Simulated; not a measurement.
## Run report: MoSi₂, single-point calculation

The run: single-point calculation of MoSi₂ (3 atoms in the cell). Method and program: DFT PBE, scalar-relativistic, plane waves, PAW, no spin polarisation.

The structure derives from an entry of the Crystallography Open Database. It belongs to a series of runs on one base structure; here: all atoms moved at random, sigma 0.02 A a component, cell strained at random, sigma 0.03. Figures and captions count atoms from 1; the log counts them from 0 in places.

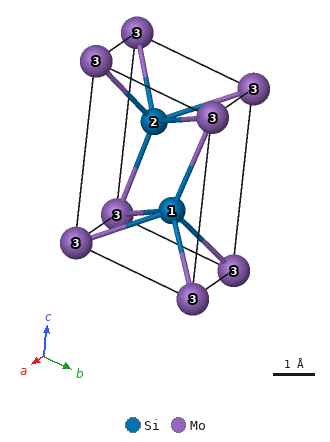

Fig. 1: The input geometry (ball-and-stick view of the reduced cell, seen slightly off an axis; atoms are numbered from 1 in the order of the input).

## The input
```yaml
crystal:
  lattice:
    - [-1.6292985905, 1.6447189025, 3.986329331]
    - [1.599404558, -1.6051443392, 3.9579450681]
    - [1.6473536615, 1.6231994102, -3.9701595093]
  atoms:
    - { symbol: Si, position: [0.3438180985, 0.3306791399, 0.0030763225] }
    - { symbol: Si, position: [0.6670929366, 0.671723626, 0.0065803402] }
    - { symbol: Mo, position: [-0.0109110352, -0.0024027659, -0.0096566626] }
basis:
  ecutwfc: 420
kpoints:
  mp_grid: { grid: [14, 14, 14] }
hamiltonian:
  xc: pbe
scf:
  occupations: { method: gaussian, width: 0.15 }
output:
  forces: true
  stress: true
  eigenvalues: true
  write_density: true
  write_potential: true
  elf: true
  volumetric_format: npy
```

Hardware: 1 thread of Intel Xeon (Sapphire Rapids), 32 GiB of memory available, shared host.

Command:
```bash
dft run input.yaml --threads 1 --pin off --max-ram 2560MiB --backend cpu --events-out ev --progress --plain --runs-dir out
```

## The program's output
```
Engine: dft, x86_64-unknown-linux-gnu
Pseudopotentials: kind: paw
Pseudopotential: Si, paw, valence charge 4, recommended cutoff 420 eV (normal), Si.paw
Pseudopotential: Mo, paw, valence charge 14, recommended cutoff 420 eV (normal), Mo.paw
Functional definition: PBE
  parameter kappa = 0.804
  parameter beta = 0.06672455060314922
  exchange = pbe_x(kappa = kappa, mu = beta*pi^2/3)
  correlation = pbe_c(beta = beta)
Crystal: 3 atoms, lattice volume = 42.142 Å³
Basis set: ecut = 420 eV, 845 PW (Γ), exchange–correlation on 64×64×64 points (8 copies of the dense FFT grid, shifted against one another)
Bands: 15, of which v1, the nominal top of the filled ones, is band 11 counted from 1 (10 counted from 0)
Symmetry: 1 space group operations
Space group: P1 (ITA 1), of the structure as read, at distance tolerance 3.5e-5 Å
k-points: 1376 of 2744 (time reversal used)
Non-local potential: Si, projectors of the file, l = 0: 2, l = 1: 2, l = 2: 2
Non-local potential: Mo, projectors of the file, l = 0: 3, l = 1: 2, l = 2: 2, l = 3: 1
PAW form: soft (Blöchl's): semilocal exchange-correlation on the pseudo side does not see the compensation charge
PAW one-centre angular grid: Si, 110 points (default); XC on 64 Gauss nodes
PAW one-centre angular grid: Mo, 590 points (default); XC on 64 Gauss nodes
Initial density: superposition of atomic densities (neutral atoms: chi_scale 0, normalization atom), corrected by the library's trained network
Initial wavefunctions: pseudopotential atomic-orbital guess
Functional: x = pbe(κ = 0.804, μ = 0.2195149727645171), c = pbe(β = 0.06672455060314922)
SCF iter   1: F=—  HF=-6229.076178 eV  |F-HF|=—  |Δ(HF+E_count)|=         —  Δρ=4.13e-3  dr2=5.89e-3  ethr=1.77e-3  ⟨swp⟩=5.0  Hψ=115138  notcnv=0
preconditioner: auto → Kerker (q_TF=auto, 2.448 Å⁻¹)  [metal: Δε(μ)=0.045 eV  Ē_g=7.421 eV  σ=0.150 eV  W_gap=0.17  n_scr=10 (ndim 8)  ℏωp=21.4 eV  f_vac=0.000  D(μ)=0.27/eV (n_scr^D=0)]
SCF iter   2: F=—  HF=-6229.075790 eV  |F-HF|=—  |Δ(HF+E_count)|=   3.88e-4  Δρ=2.16e-3  dr2=1.47e-3  ethr=2.68e-5  ⟨swp⟩=1.3  Hψ=32389  notcnv=0
SCF iter   3: F=—  HF=-6229.075684 eV  |F-HF|=—  |Δ(HF+E_count)|=   1.06e-4  Δρ=4.91e-4  dr2=1.65e-4  ethr=6.69e-6  ⟨swp⟩=2.2  Hψ=34730  notcnv=0
SCF iter   4: F=—  HF=-6229.075656 eV  |F-HF|=—  |Δ(HF+E_count)|=   2.81e-5  Δρ=1.30e-4  dr2=6.03e-6  ethr=7.48e-7  ⟨swp⟩=2.4  Hψ=27807  notcnv=0
SCF iter   5: F=—  HF=-6229.075657 eV  |F-HF|=—  |Δ(HF+E_count)|=   7.21e-7  Δρ=2.27e-5  dr2=1.96e-7  ethr=2.74e-8  ⟨swp⟩=2.1  Hψ=28716  notcnv=0
SCF iter   6: F=-6229.075657 eV  HF=-6229.075657 eV  |F-HF|=5.09e-10  |Δ(HF+E_count)|=   2.15e-9  Δρ=4.08e-6  dr2=4.94e-9  ethr=4.55e-10  ⟨swp⟩=8.0  Hψ=128712  notcnv=0
SCF 1 converged in 6 iterations: F = -6229.075657 eV  dr2 = 4.94e-9
  greatest PAW one-centre occupation: 0.998 electrons in one spin orbital (limit 2), on the Mo atom at site 2 (counted from 0), in its partial waves of l = 0
```

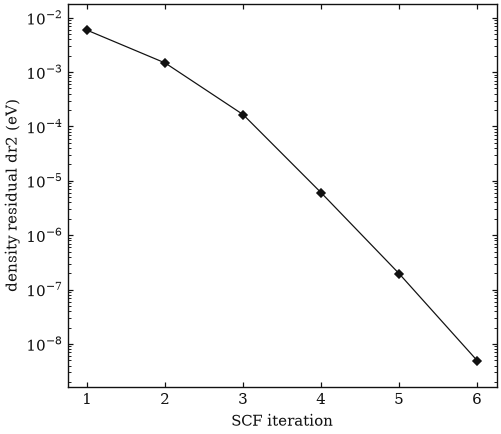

Fig. 2: Convergence of the self-consistent field: density residual dr2 against the SCF iteration. The residual falls at every step.

```
SCF converged after 6 iterations
Free energy (F): -6229.075657 eV
Harris-Foulkes:  -6229.075657 eV  (|F-HF|=5.09e-10)
Internal energy: -6229.072592 eV  (E = F + TS)
E sigma→0 (E₀):  -6229.074124 eV
Entropy (-TS):   -0.003065 eV (-1.022 meV/atom)
Fermi energy:    15.112719 eV
--- Per-component energies (eV) ---
  E_band       = -63.455690
  E_kinetic    = 527.191197
  E_local      = -1180.941751  (includes V_loc(G=0)·N_el)
  E_nonlocal   = 192.103594
  E_hartree    = 436.760923
  E_xc         = -296.906645
  E_vxc        = -326.737241  (∫ρ·V_xc dr)
  E_paw        = -4226.463221  (= ΣΔE_a)
  E_vpaw       = -148.591902  (= ΣTr[D̂ρ^β])
  E_aug_tail   = 0.000062  (compensation charges beyond the density's cutoff)
  E_ewald      = -1680.816752
  E_smearing   = -0.003065  (= −TS)
  E_closure    = 0.000000  (closes the sum)
  Σ components = -6229.075657   (vs F -6229.075657, Δ=0.00e0)
--- Forces (eV/Å), atoms counted from 1 ---
  atom   1  Si     0.15858720    -0.29248525    -0.00336425
  atom   2  Si    -0.15374600    -0.05507469    -0.23329943
  atom   3  Mo    -0.00484063     0.34756170     0.23666268
  max |Σ_I F_I| component: 1.76e-6 eV/Å
--- Stress (GPa, compression-positive) ---
       -5.462803      -1.875055       1.211245
       -1.875055      -7.243374      -1.550758
        1.211245      -1.550758      -6.059713
  P = ⅓ Tr σ = -6.2553 GPa (-62.553 kbar)
--- Band table (eV; the first three rows and the last of 1376) ---
  k-point 0: bands = ["-45.6562", "-19.7785", "-19.7286", "-19.7114", "2.0585", "9.0407", "11.6863", "12.2872", "12.5228", "12.7094", "15.4441", "17.8822", "18.3397", "18.5210", "18.6520"]
  k-point 1: bands = ["-45.6548", "-19.7772", "-19.7375", "-19.7207", "2.2073", "9.1700", "11.2357", "12.1801", "12.3331", "13.2006", "14.8789", "17.4814", "18.3092", "18.5913", "18.6353"]
  k-point 2: bands = ["-45.6509", "-19.7765", "-19.7616", "-19.7440", "2.6430", "9.5074", "10.6441", "11.3978", "12.4578", "13.6960", "13.7928", "17.0576", "18.3210", "18.6648", "18.7550"]
  k-point 1375: bands = ["-45.6558", "-19.7969", "-19.7303", "-19.7131", "3.8710", "5.3008", "11.8422", "13.0343", "14.4735", "14.5738", "14.6094", "14.7260", "15.5838", "19.6758", "19.7943"]
```

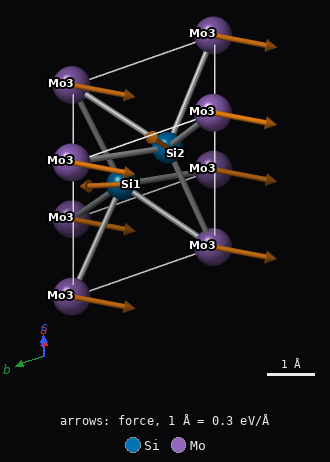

Fig. 3: Forces on the atoms as orange arrows (ball-and-stick view of the reduced cell, seen at an oblique angle; atoms are numbered from 1 in the order of the input). The largest act on Mo3 (0.42 eV/Å); Si1 (0.33 eV/Å); Si2 (0.28 eV/Å). The geometry is not a stationary point of this energy.

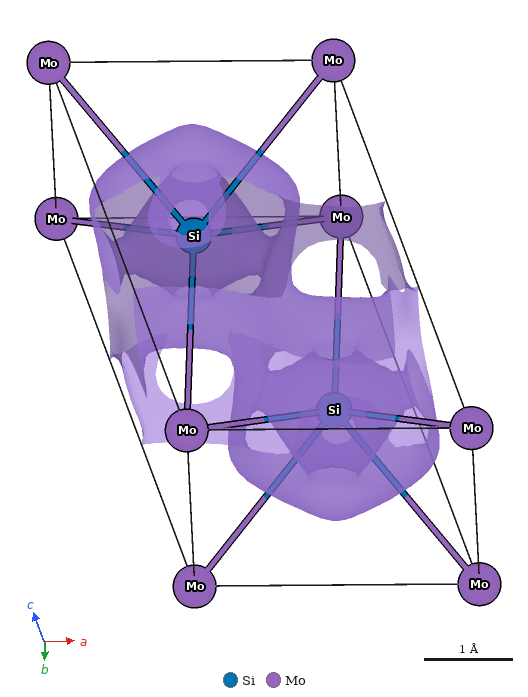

Fig. 4: Isosurface of the ELF at 0.55 (purple), seen at an oblique angle. Only the valence region is drawn (cores and ρ < 0.01 e/Å³ removed). Sticks mark near contacts. The outline is the cell set on symmetry axes. The ELF exceeds this value in sheets that run through the cell in two directions, counted in one cell of 3 atoms. Profiles from the grid: Si–Mo (2.60 Å): the ELF is about 0.45 at the midpoint. Si–Mo (2.66 Å): the ELF is about 0.45 at the midpoint. Core electrons are frozen (PAW), so the fields are smoothed inside the atomic spheres.

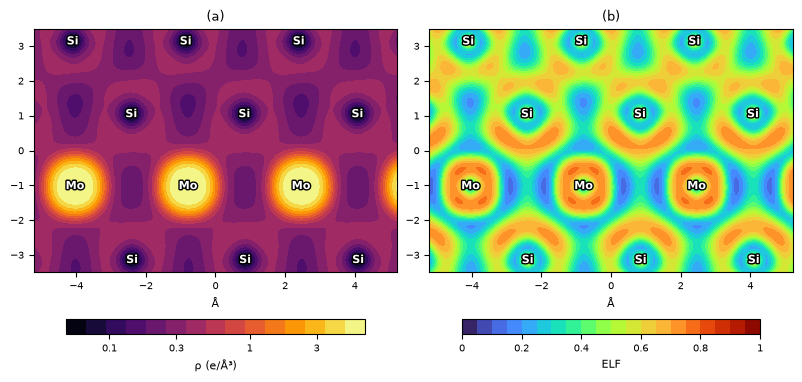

Fig. 5: (a) valence pseudo-density; (b) ELF on the (011) plane of the conventional cell. Atoms in the plane: Si and Mo. Si–Mo (2.63 Å): the density is about 0.4 e/Å³ at the midpoint; the ELF is about 0.45 at the midpoint. Si–Mo (2.68 Å): ρ is about 0.36 e/Å³ halfway; the ELF is about 0.40 at the midpoint. Away from the nuclei the density in this plane falls to 0.16 e/Å³ at its lowest. The strong features right at Mo lie inside the PAW spheres (semicore, d or f shells) and say nothing about bonding.

## Key numbers

| quantity | value |
| --- | --- |
| outcome | converged |
| space group (tolerance 0.01 Å) | P1 (1) |
| electrons treated | 22 |
| free energy | −6229.0757 eV |
| Fermi energy | 15.113 eV |
| gap on the k-point mesh | none (metallic) |
| pressure | −6.26 GPa |
| largest force (length of the vector) | 0.421 eV/Å |
| wall time | 82 s |
| peak memory | 1.2 GiB |

The cell is under a tension of 6.3 GPa at this level, so it is not at its equilibrium volume.
